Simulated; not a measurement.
# CsYbCl3, mode at q = (-0.5, -0.5, -0.5) of 30.1i cm⁻¹, pattern of space group no. 167: energy from the parent against largest atomic shift, fitted and tested on a withheld row

System: CsYbCl3, mode at q = (-0.5, -0.5, -0.5) of 30.1i cm⁻¹, pattern of space group no. 167, 2 Cs, 2 Yb and 6 Cl in the cell. Cell as run: a = 7.602, b = 7.602, c = 7.602 Å, angles 90.0, 60.0, 60.0°, 10 atoms. From the study “What CsYbCl3 (Pm-3m) distorts into”.

Method: DFT PBEsol+U, scalar-relativistic, plane waves, PAW. Settings shared by all rows: cutoff 420 eV. How so shallow a well moves with the k mesh was not tested. Of the 3 patterns followed to their end from this parent, this one ends 0.421 meV/atom above the lowest, I4/mcm. Another end point lies within 1 meV/atom; how such a difference moves with mesh and cutoff was not tested. Each path keeps the symmetry of its pattern, so a lower phase may lie along a pattern not tried. Spin-orbit coupling is left out, which can matter for the heavy elements here.

Results; the value marked ? is withheld:

| largest atomic shift (Å) | energy from the parent (meV/atom) |
| --- | --- |
| 0 | 0.000 |
| 0.04 | -0.055 |
| 0.08 | ? |
| 0.14 | -0.571 |
| 0.22 | -0.988 |
| 0.32 | -0.417 |
| 0.45 | 5.332 |

What energy from the parent should the row at largest atomic shift = 0.08 Å hold? Fit a suitable law to the other rows.

**Law.** Measured from the parent, where it is zero, the energy is expanded in even powers of the amplitude, as for a mode whose two signs are alike. In symbols, E = c2 u² + c4 u⁴ + c6 u⁶, with energy from the parent in meV/atom.

**Fit.** Least squares on 5 rows gives c2 = -35.0338, c4 = 301.676 and c6 = 6.71453.

| largest atomic shift (Å) | computed | fit | computed − fit |
| --- | --- | --- | --- |
| 0.04 | -0.055 | -0.0553 | 0.0003 |
| 0.14 | -0.571 | -0.5707 | -0.0003 |
| 0.22 | -0.988 | -0.9882 | 0.0002 |
| 0.32 | -0.417 | -0.4169 | -0.0001 |
| 0.45 | 5.332 | 5.3320 | 0.0000 |

The quadratic term is negative, so the parent is unstable along this mode; the fit's minimum lies at u = 0.241 Å, 1.02 meV/atom down.

**Prediction.** At largest atomic shift = 0.08 Å the law predicts -0.2119 meV/atom. The computed value is -0.212 meV/atom, within one unit of its last digit of the prediction. The row lies between fitted rows, so this is an interpolation. The miss is of the size of the rounding of the printed values.

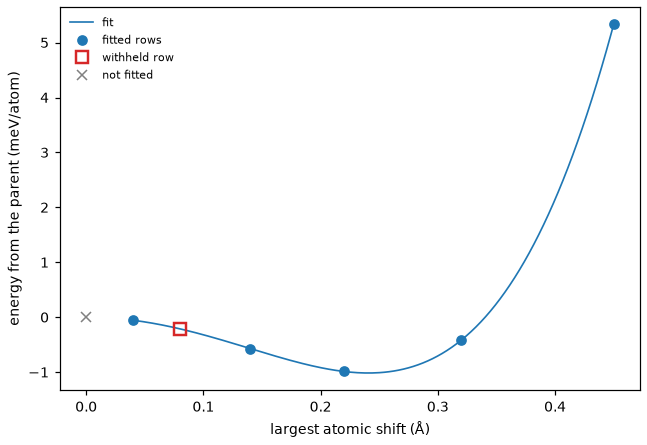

The rows, the fitted law and the withheld row.

Wall times in the study that this comes from, which may hold more runs than are used here (PBEsol+U, CsYbCl3, k-mesh 4×4×4, cutoff 420 eV), all on 8 threads of Intel Xeon Platinum 8559C (Emerald Rapids), shared host:

| run | atoms | q-mesh | runs | wall time |
| --- | --- | --- | --- | --- |
| SCF | 5 | – | 1 | 0.96 s |
| cell relaxation | 5 | – | 2 | 2.1 to 2.7 s each |
| DFPT phonons | 5 | – | 1 | 15 s |
| DFPT phonons | 5 | 2×2×2 | 1 | 40 s |
| SCF | 10 | – | 15 | 1.9 to 3.2 s each |
| cell relaxation | 10 | – | 2 | 5.3 to 22 s each |
| DFPT phonons | 10 | – | 1 | 2 min |

[Hosts, paths, dates, database ids (printed as entryN), source tags and the programs' standing remarks are cut or masked in the printed files.]
